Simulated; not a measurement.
# V_C-V_C in C (Fd-3m), charge −2, part 2 of 2

How does the lattice of C (Fd-3m) respond to V_C-V_C at charge −2, and which states lie at the filling edge? The model is a cell of 128 host atoms with 2 C taken out.

Plane-wave PAW DFT, PBEsol; relaxation and single points of a defect supercell at fixed charge in a uniform background.

So far: The starting structure; Geometry, PBEsol.

**2. Geometry, PBEsol (continued)**

Level of this step: plane-wave PAW DFT, PBEsol; relaxation of all atoms of a defect supercell at fixed charge in a uniform background; PAW set soft_1.

The steps of the relaxation:

```
step  energy less that of the first step (eV)  largest force component (eV/Å)
   1                                   0.0000                          3.3010
   2                                  -6.1187                          1.9954
   3                                  -7.6977                          0.1778
   4                                  -7.5720                          0.9061
   5                                  -7.7110                          0.0646
   6                                  -7.7126                          0.0454
   7                                  -7.7119                          0.0689
   8                                  -7.7132                          0.0029
```

Relaxation steps 4, 7 were tried and not accepted.

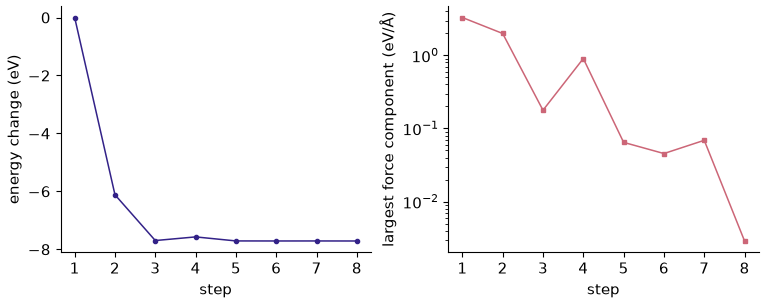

Energy and largest force along the relaxation.

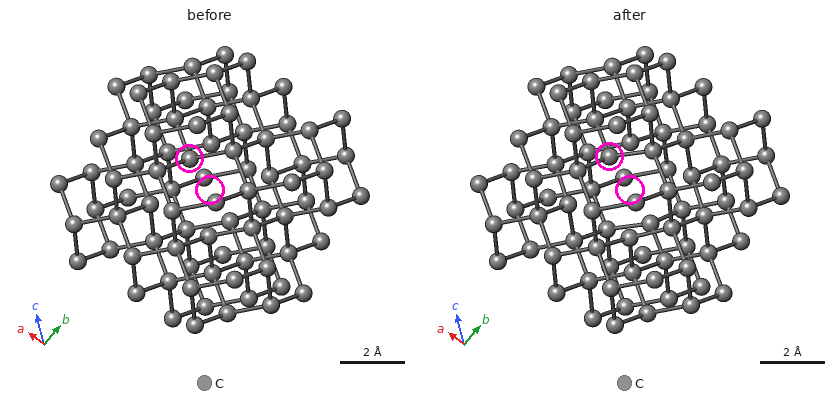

Before and after: the atoms that start within 5 Å of the centre. C84, which moves most, is ringed if it is among them. A ring with no atom in it marks the empty centre.

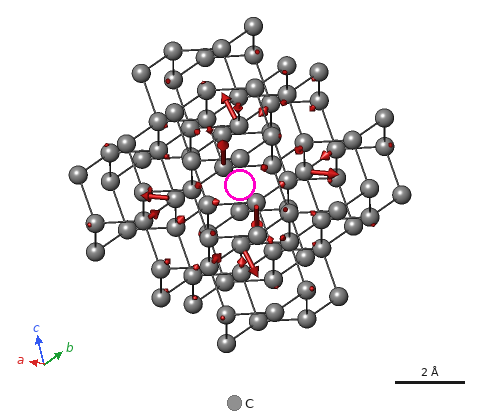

Displacements in the relaxation from the typed sites near the centre, exaggerated, the mean shift taken out; the longest in the cell stands for 0.10 Å. A ring marks the centre wherever it is empty.

The atoms that moved most (Å, from the sites as typed, ahead of the random displacement, the mean shift of all atoms taken out):

```
atom      dx      dy      dz  length
 C84   0.056   0.058   0.058   0.099
 C53  -0.056  -0.058  -0.058   0.099
 C77  -0.032   0.042  -0.044   0.069
 C60   0.032  -0.042   0.044   0.069
 C54   0.032   0.044  -0.042   0.069
 C83  -0.032  -0.044   0.042   0.069
 C30  -0.023   0.020   0.014   0.034
C107   0.023  -0.020  -0.014   0.034
```

The largest force component ends at 0.0029 eV/Å, within the tolerance of 0.02 eV/Å. The energy fell by 7.71 eV, counted from the randomly displaced start.

The atoms nearest to the centre after the run:

```
atom  distance (Å)
 C60         1.991
 C54         1.994
 C83         2.001
 C77         2.005
 C53         2.029
 C84         2.030
 C61         2.597
 C55         2.599
 C82         2.607
 C91         2.608
 C76         2.609
 C85         2.610
 C59         2.610
 C52         2.612
 C89         2.613
 C46         2.614
```

**3. Single point on the relaxed structure**

Defect states can disperse in a cell of this size, so the energy is taken again at a 2×2×2 shifted mesh, on the relaxed structure. This run also reports how far each state near the gap is spread, and the spin density at the nuclei.

The sampling is now a 2×2×2 shifted mesh.

The input, qm2_M2.point/input.yaml:

```yaml
crystal:
  checkpoint: "../qm2_M2.relax.run"
  host: checkpoint
total_charge: -2
basis:
  ecutwfc: 420
  xc_grid: 2
hamiltonian:
  xc: pbesol
  pseudopotentials: { kind: paw, paw: { folder: soft_1 }, xc_functional: pbe }
kpoints:
  mp_grid: { grid: [2, 2, 2], shift: [0.5, 0.5, 0.5] }
magnetization:
  spin_polarized: true
  initial_magnetization: 2
  spin_locking: { lock_magnetization: hard }
scf:
  occupations: { method: fermi_dirac, width: 0.01 }
  max_iter: 100
output:
  forces: true
  eigenvalues: true
  charged_corrections:
    epsilon: 5.87
    static_epsilon: 5.87
    defect_position: [0.40625, 0.53125, 0.53125]
  eigenstates: { localisation: true }
  populations: true
  efg: {}
checkpoint:
  read: "../qm2_M2.relax.run"
  write: "../qm2_M2.point.run"
  compress: false
  write_wavefunctions: false
  write_every: 100000
```

On the command line:

```
$ dft run input.yaml --threads 4 --pin off --max-ram 15073MiB --backend cpu --events-out ev --progress --plain --runs-dir out
```

Numbers of over 12 decimals in the logs are rounded to 6 here.

Log:

```text
[...]
Warning: at least one further symmetry operation maps every atom of the structure, as the run holds it, onto an atom to within 2.17e-5 (fractional), and is not used: no operation is sought that the atoms, as the run holds them, miss by more than 2.00e-5, [...]
crystal.checkpoint: the structure is that of <dir>, a `relax` run, at its step 8: its result, under pbesol at a charge of -2 e; 126 atoms read, 0 with a starting moment; crystal.structure_sha256 for this input is
[...]
Crystal: 126 atoms, lattice volume = 718.100 Å³
Basis set: ecut = 420 eV, 14163 PW (Γ), exchange–correlation on 144×144×144 points (8 copies of the dense FFT grid, shifted against one another)
Bands: 380, of which v1, the nominal top of the filled ones, is band 253 counted from 1 (252 counted from 0)
Symmetry: 1 space group operations
[...]
k-points: 4 of 8 (time reversal used)
[...]
Stability of the state it starts from, as read at its close in the collinear treatment: not read negative (Ritz values of 1 − χ₀K, real part plus size of imaginary part, from 0.25 to 1.1, by its mixing steps under no symmetry); [...]
Starting moments: Σ|m| = 2 μB on 126 of 126 sites; this step starts from the density that it was given
[...]
iter 1 solved again at ethr=1.21e-5 eV; its pass at ethr=3.10e-3 eV (dr2=6.11e-2 eV) is discarded
SCF iter   1: F=—  HF=-31041.013224 eV  |F-HF|=—  |Δ(HF+E_count)|=         —  Δρ=2.85e-3 (↑1.37e-3 ↓2.85e-3)  dr2=5.91e-2  dr2_m=1.77e-2  M=2.000 μB ∫|m|=2.172 μB  β_m=0.30  ethr=1.21e-5  ⟨swp⟩=11.2  Hψ=21910  notcnv=0  defer=6
[...]
spin=Collinear: Kerker preconditioning applied to the charge; magnetization (m = ρ↑ − ρ↓) channel mixes plain (no charge-response kernel on spin).
SCF iter   2: F=—  HF=-31041.016395 eV  |F-HF|=—  |Δ(HF+E_count)|=   3.17e-3  Δρ=2.16e-3 (↑1.19e-3 ↓2.16e-3)  dr2=3.00e-2  dr2_m=1.24e-2  M=2.000 μB ∫|m|=2.168 μB  β_m=0.65  ethr=1.17e-5  ⟨swp⟩=2.1  Hψ=3735  notcnv=0  defer=14
[...]
SCF iter  31: F=-31041.038309 eV  HF=-31041.038309 eV  |F-HF|=1.79e-7  |Δ(HF+E_count)|=   2.73e-7  Δρ=4.67e-6 (↑4.67e-6 ↓2.30e-6)  dr2=2.58e-7  dr2_m=5.74e-8  M=2.000 μB ∫|m|=2.176 μB  ethr=2.21e-12  ⟨swp⟩=5.5  Hψ=13807  notcnv=0
[...]
iteration 31: the SCF's residuals had fallen too slowly under its mixing. It goes on by minimising its free energy, and can end on another state than longer mixing would; [...]
SCF iter  32: F=—  HF=-31041.038310 eV  |F-HF|=—  |Δ(HF+E_count)|=   1.39e-7  Δρ=1.41e-6 (↑7.01e-7 ↓1.41e-6)  dr2=1.08e-8  dr2_m=6.30e-9  M=2.000 μB ∫|m|=2.176 μB  ethr=2.21e-12  ⟨swp⟩=1.0  Hψ=12968  notcnv=0
[...]
SCF iter  34: F=-31041.038310 eV  HF=-31041.038310 eV  |F-HF|=9.68e-10  |Δ(HF+E_count)|=    0.00e0  Δρ=3.17e-7 (↑3.17e-7 ↓1.48e-7)  dr2=1.28e-9  dr2_m=1.75e-10  M=2.000 μB ∫|m|=2.176 μB  ethr=1.00e-12  ⟨swp⟩=1.0  Hψ=8084  notcnv=0
SCF 1 converged in 34 iterations: F = -31041.038310 eV  dr2 = 1.28e-9
[...]
at 12 of the mixer's solves, the last at iteration 22, it left a direction of its history that read negative out of its fit and stepped the other way along it
SCF converged after 34 iterations
[...]
Magnetization: 2.0000 μB (254.0000 up, 252.0000 down)
Absolute magnetization: 2.1779 μB (∫|ρ↑−ρ↓|, with the PAW one-centre terms)
[...]
Per-site moments (μB) at R_I (Å): [(0.000130437, 0.634943), (0.000259623, 0.634886), (0.000641791, 0.634651), [... 123 left out ...]
Free energy (F): -31041.038310 eV
[...]
Internal energy: -31041.036779 eV  (E = F + TS)
E sigma→0 (E₀):  -31041.037544 eV
Entropy (-TS):   -0.001531 eV (-0.012 meV/atom)
Fermi energy:    15.438092 (↑ 15.436936, ↓ 15.438092) eV
[...]
--- Forces (eV/Å), atoms counted from 1 ---
  atom   1  C      0.02434216     0.03394227     0.03457242
  atom   2  C     -0.02171305    -0.02967367    -0.02947034
  [... 50 atoms left out ...]
  atom  53  C      0.12632659     0.17845914     0.18144426
  atom  54  C      0.02715410     0.00898256     0.17262661
  atom  55  C     -0.06722041    -0.03712003     0.00592218
  [... 4 atoms left out ...]
  atom  60  C      0.02611955     0.17000620     0.00786101
  atom  61  C     -0.06676459     0.00661884    -0.03889937
  [... 15 atoms left out ...]
  atom  77  C      0.04884684    -0.13720691    -0.00755499
  [... 4 atoms left out ...]
  atom  82  C      0.03014722     0.01326341    -0.02143558
  atom  83  C      0.04455413    -0.01113279    -0.13791928
  atom  84  C     -0.24604246    -0.24912464    -0.25488706
  [... 6 atoms left out ...]
  atom  91  C      0.04343289     0.07994262    -0.00081272
  [... 35 atoms left out ...]
  max |Σ_I F_I| component: 5.97e-6 eV/Å
--- PAW observables at the nuclei: V_zz in 10²¹ V/m², potentials from the cell's mean, atoms counted from 1 ---
  [... 104 lines on atoms farther from the defect left out ...]
  atom  53  C  V_zz =    -1.624760   η = 0.0073   by run symmetry: allowed
            electrostatic potential = -420.469524 V   contact ρ = 860.528227 e/Å³   contact ρ_s (e/Å³): all electrons +1.026301, valence +1.340632
  atom  54  C  V_zz =    -1.476712   η = 0.0161   by run symmetry: allowed
[...]
atom  55  C  V_zz =    -0.771883   η = 0.8084   by run symmetry: allowed
[...]
atom  60  C  V_zz =    -1.478315   η = 0.0163   by run symmetry: allowed
[...]
atom  61  C  V_zz =    -0.772242   η = 0.8067   by run symmetry: allowed
[...]
atom  77  C  V_zz =    -1.632420   η = 0.0190   by run symmetry: allowed
[...]
atom  82  C  V_zz =    -0.773431   η = 0.7743   by run symmetry: allowed
[...]
atom  83  C  V_zz =    -1.631787   η = 0.0194   by run symmetry: allowed
[...]
atom  84  C  V_zz =    -1.736559   η = 0.0081   by run symmetry: allowed
[...]
atom  91  C  V_zz =    -0.756442   η = 0.8395   by run symmetry: allowed
[...]
--- Charged-cell corrections in eV (Makov–Payne, q = -2.000 e, ε = 5.870) ---
[...]
E_corr1          = +1.582420  (monopole, q²α_M/2εL)
[...]
--- Band table (eV; the first three rows and the last of 8) ---
[...]
[... further k-points left out ...]
--- Löwdin populations: 126 sites ---
  site symbol       q [e]    m [muB]
     0      C      3.9974     0.0002
     1      C      3.9972     0.0004
  [... 50 atoms left out ...]
    52      C      4.1118     0.4451
    53      C      4.1342     0.0520
    54      C      3.9816     0.0075
  [... 4 atoms left out ...]
    59      C      4.1343     0.0521
    60      C      3.9816     0.0075
  [... 15 atoms left out ...]
    76      C      4.1330     0.3332
  [... 4 atoms left out ...]
    81      C      3.9823    -0.0020
    82      C      4.1330     0.3330
    83      C      4.1187     0.4539
  [... 6 atoms left out ...]
    90      C      3.9824    -0.0119
  [... 35 atoms left out ...]
  spilling = 0.003570 (of n_electrons = 506.000000)
```

Elapsed: 30 min, on 4 threads of Arm Neoverse V2, shared host; peak memory 8.5 GiB; 2 h of CPU time.

Reading the cycles: dr2 is the Hartree energy of the density residual (eV), the measure of convergence; HF is the Harris–Foulkes estimate of the energy, which meets the free energy F at convergence.

Under PBEsol at a 2×2×2 shifted mesh the largest force component on this structure is 0.25 eV/Å, so it isn't at rest in these settings.

States next to the filling edge at the first k-point, on the run's own zero (eigenstates.tsv). The participation number counts the atoms that a state is spread over, of 126; bands count from 0.

```
spin  band  energy (eV)  occupation  participation  largest share on  share
down   247       12.272        1.00           36.9               C54   0.08
down   248       12.679        1.00          117.8               C93   0.01
down   249       12.981        1.00           73.2               C54   0.05
down   250       13.170        1.00           14.3               C83   0.14
down   251       15.250        1.00            9.9               C60   0.20
down   252       15.413        0.92            9.5               C53   0.25
down   253       16.136        0.00            9.7               C84   0.24
down   254       16.272        0.00            9.1               C83   0.20
down   255       17.746        0.00          115.4               C12   0.01
down   256       17.759        0.00          110.3               C14   0.01
down   257       17.771        0.00          115.4               C43   0.01
  up   248       12.648        1.00          116.6               C83   0.01
  up   249       12.717        1.00           18.9               C54   0.10
  up   250       12.900        1.00          110.2               C53   0.03
  up   251       14.666        1.00           10.9               C84   0.22
  up   252       14.871        1.00           10.1               C83   0.19
  up   253       15.349        1.00           10.3               C53   0.21
  up   254       15.841        0.00            9.3               C54   0.20
  up   255       17.733        0.00          116.3               C12   0.01
  up   256       17.748        0.00          110.7              C117   0.01
  up   257       17.759        0.00          114.9               C94   0.01
  up   258       17.777        0.00          113.6               C65   0.01
```

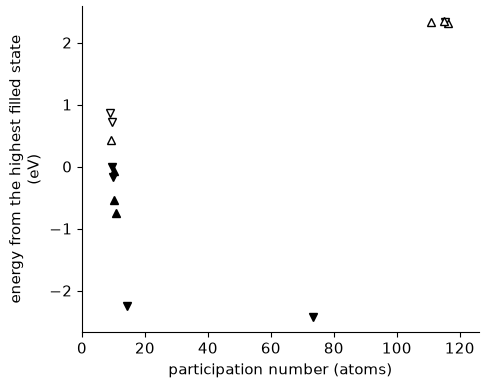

States next to the filling edge at the first k-point: energy against spread. Filled marks are occupied, open marks empty; triangles up and down are the spins.

Under PBEsol at the first k-point of a 2×2×2 shifted mesh, the highest filled state is spin down, spread over 9 of 126 atoms, and the lowest empty one, 0.43 eV above it, is spin up, spread over 9 of 126 atoms.

Valence electrons by atom (Löwdin), nearest atoms first, with the excess over far atoms of the same element, which can also hold differences between inequivalent host sites (the log counts sites from 0):

```
atom  distance from the centre (Å)  electrons  excess
 C60                          1.99      4.134   0.136
 C54                          1.99      4.134   0.136
 C83                          2.00      4.133   0.135
 C77                          2.00      4.133   0.135
 C53                          2.03      4.112   0.114
 C84                          2.03      4.119   0.121
 C61                          2.60      3.982  -0.016
 C55                          2.60      3.982  -0.016
```

The largest moments in the atoms' spheres: C84 0.20, C53 0.20, C77 0.15, C83 0.15, C60 0.03, C54 0.03 μB.

Contact couplings A = (2/3) μ0 ge μB gN μN ρs / (2S h), for each element's most abundant magnetic isotope:

```
atom  isotope  distance from the centre (Å)  contact spin density (e/Å³)  A (MHz)
 C84      13C                          2.03                         1.08     90.1
 C53      13C                          2.03                         1.03     85.5
 C83      13C                          2.00                        0.926     77.1
 C77      13C                          2.00                        0.925     77.0
 C60      13C                          1.99                        0.175     14.6
 C54      13C                          1.99                        0.175     14.6
C116      13C                          4.43                        0.142     11.8
 C86      13C                          4.05                        0.141     11.7
 C92      13C                          4.05                        0.141     11.7
 C21      13C                          4.42                        0.137     11.4
```

From the caveats of place-levels on the PBEsol run of this state at a 2×2×2 shifted mesh, each cut to its opening words:

- charge −2 (2 μB): it parts from the run at its places by a charge that spreads by about 1.6 Å along one vector (1.4 Å or more is wide), by its potential at epsilon 5.87, taken [...]

**4. Summary of results**

- charge: −2
- total moment: 2.00 μB, locked in the input
- energy over the lowest state of this charge, uncorrected: 0.12 eV
- energy gained in the first finished relaxation of this state as set up: 7.71 eV, from the randomly displaced start
- largest displacement from the ideal sites: 0.10 Å
- atoms nearest to the centre: C 1.99, C 1.99, C 2.00, C 2.00, C 2.03, C 2.03 Å
- correction by place-levels, image charge and alignment (PBEsol): 2.11 eV
- highest filled state at the first k-point: spin down, spread over 9 of 126 atoms
- lowest empty state at the first k-point: 0.43 eV above it, spin up, spread over 9 of 126 atoms

At charge −2 the cell relaxes by 7.71 eV from its start (a figure that depends in part on that start) in its first finished relaxation; after the last one (PBEsol) atoms stand up to 0.10 Å from the ideal sites; at the first k-point the highest filled state is spread over 9 of 126 atoms and the lowest empty one lies 0.43 eV above it. place-levels (PBEsol) holds charge −2 at 0 μB (lowest) and 2 μB (0.11 eV over the lowest), and puts (−1/−2) at 2.98 eV above the valence top, with a gap of 4.02 eV. Another run of this charge, with another spin or start, lies 0.12 eV lower under PBEsol at a 2×2×2 shifted mesh, a margin that sampling or further relaxation can turn. The energy fell by 7.713 eV from the randomly displaced start; against the sites as typed, C84 ends farthest off, by 0.10 Å, once the mean shift is taken out. What this leaves open: PBEsol makes the gap too small and tends to spread out bound carriers; force components of up to 0.25 eV/Å remain in a run at the final settings.

[Logs are printed without paths, hosts, clocks, repeated set-up lines and the standing remarks that a program may print on its own settings, such as how far it seeks lower states.]

[Hosts, paths, dates, database ids (printed as entryN), source tags and the programs' standing remarks are cut or masked in the printed files.]

[A defect's name tells the site on which it was built; relaxed atoms can leave that site.]

[For some hosts the program warned that the k-mesh of the response run may be too coarse for force constants and the static dielectric constant; such warnings are not shown here.]
